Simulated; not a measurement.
## How SnS absorbs and reflects light

Aim: the dielectric function of SnS, and the optical constants that follow from it.

Main program and level: unnamed code; DFT, PBE, plane-wave PAW, default files, scalar-relativistic, independent-particle optical response without local fields.

## Step 1: Set-up

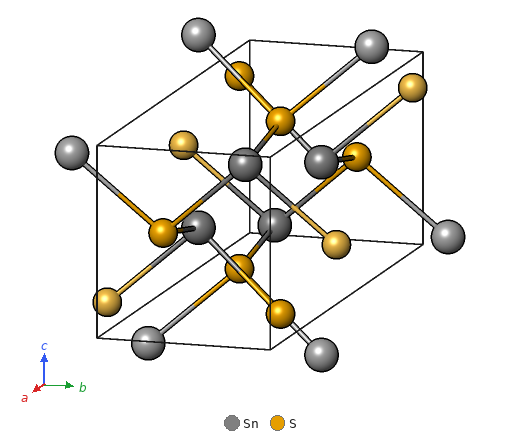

Start, viewed slightly off an axis; tin grey, sulfur orange. Some periodic images of atoms are drawn too.

As a file:

```cif
data_structure
_symmetry_space_group_name_H-M 'Pnma'
_symmetry_Int_Tables_number 62
_cell_length_a 11.2000
_cell_length_b 3.9870
_cell_length_c 4.3340
_cell_angle_alpha 90.000
_cell_angle_beta 90.000
_cell_angle_gamma 90.000
_cell_volume 193.53
loop_
_atom_site_label
_atom_site_type_symbol
_atom_site_symmetry_multiplicity
_atom_site_Wyckoff_symbol
_atom_site_fract_x
_atom_site_fract_y
_atom_site_fract_z
_atom_site_occupancy
Sn1 Sn 4 c 0.88060 0.75000 0.88020 1
S1 S 4 c 0.14920 0.75000 0.52070 1
```

## Step 2: Spectrum

The spectrum is a sum over vertical transitions between filled and empty bands at the fixed density, so many empty bands are needed.

Input file input.yaml:

```yaml
crystal:
  lattice:
    - [11.2, 0.0, 0.0]
    - [0.0, 3.987, 0.0]
    - [0.0, 0.0, 4.334]
  atoms:
    - { symbol: Sn, position: [0.8806, 0.75, 0.8802] }
    - { symbol: Sn, position: [0.6194, 0.25, 0.3802] }
    - { symbol: Sn, position: [0.3806, 0.75, 0.6198] }
    - { symbol: Sn, position: [0.1194, 0.25, 0.1198] }
    - { symbol: S, position: [0.1492, 0.75, 0.5207] }
    - { symbol: S, position: [0.3508, 0.25, 0.0207] }
    - { symbol: S, position: [0.6492, 0.75, 0.9793] }
    - { symbol: S, position: [0.8508, 0.25, 0.4793] }
kpoints:
  mp_grid: { grid: [2, 6, 5] }
scf:
  occupations: { method: fixed }
hamiltonian:
  xc: pbe
  pseudopotentials: { kind: paw }
output:
  optics:
    e_range: [0, 20]
    de: 0.05
    sigma: 0.1
    nscf_kmesh: { grid: [4, 6, 6] }
    bands: { spectra_wanted_up_to: 20 }
```

The run is started by

```bash
$ dft run input.yaml --threads 8 --pin off --max-ram 16384MiB --backend cpu --events-out ev --progress --plain --runs-dir out
```

Before running: what should come out for the absorption onset, first axis; and main peak of Im epsilon, first axis?

Light drives vertical transitions, so the absorption sets in only above the least direct gap, 0.98 eV, apart from the broadening. At this level (PBE, independent particles) SnS has a mean ε∞ = 16.1 and n = 4.13 at 1550 nm (E ∥ x); absorption sets in near 1.3 eV, and Im ε peaks at 2.1 eV (E ∥ x). The absorption coefficient passes 10⁴ cm⁻¹ at 1.28 eV, in the infrared, so it absorbs across the visible.

| Item | Value |
| --- | --- |
| electronic dielectric constant ε∞, mean over x, y and z (by symmetry where fewer were run) (independent particles) | 16.1 |
| absorption onset, first axis (α over 10⁴ cm⁻¹, or the direct gap if that lies higher) | 1.28 eV |
| main peak of Im epsilon, first axis | 2.11 eV |
| centre of weight of the strongest loss peak in the window, first axis | 16.6 eV |
| photocurrent from vertical transitions in a film 500 nm thick on a perfect mirror (two passes), AM1.5G, no front reflection, all carriers collected | 46.7 mA/cm² |

Distinct maxima of Im ε, read by a parabola through the highest points, lie at 2.11 eV (23) and 3.72 eV (22) for E ∥ x. The static values by axis are 15.52 (x), 17.47 (y), 15.41 (z). The f-sum over the summed bands holds 55.2 of the cell's 80 electrons outside the frozen cores. Up to 20 eV the strength has a mean oscillator energy of 4.2 eV, well above the main peak, so higher transitions carry much of it. A polished face would reflect 49 % of daylight and look light grey (CIE x = 0.314, y = 0.336 under D65). Excitons and phonon-assisted transitions are missing, and so are local fields; PBE gaps are as a rule too small, which pulls the onset down and ε∞ up. In the base run ε includes the program's bounded estimate of what the bands above those summed add. Spin-orbit coupling is left out although heavy atoms are present.

Cost of the run (SCF and optical response, PBE, SnS, 8 atoms, k-mesh 2×6×5, cutoff 420 eV, dense mesh 4×6×6): 1.9 min of wall time on 8 threads of Arm Neoverse V1, shared host.

[Logs are printed without paths, hosts, clocks, repeated set-up lines and the standing remarks that a program may print on its own settings, such as how far it seeks lower states.]

[Hosts, paths, dates, database ids (printed as entryN), source tags and the programs' standing remarks are cut or masked in the printed files.]
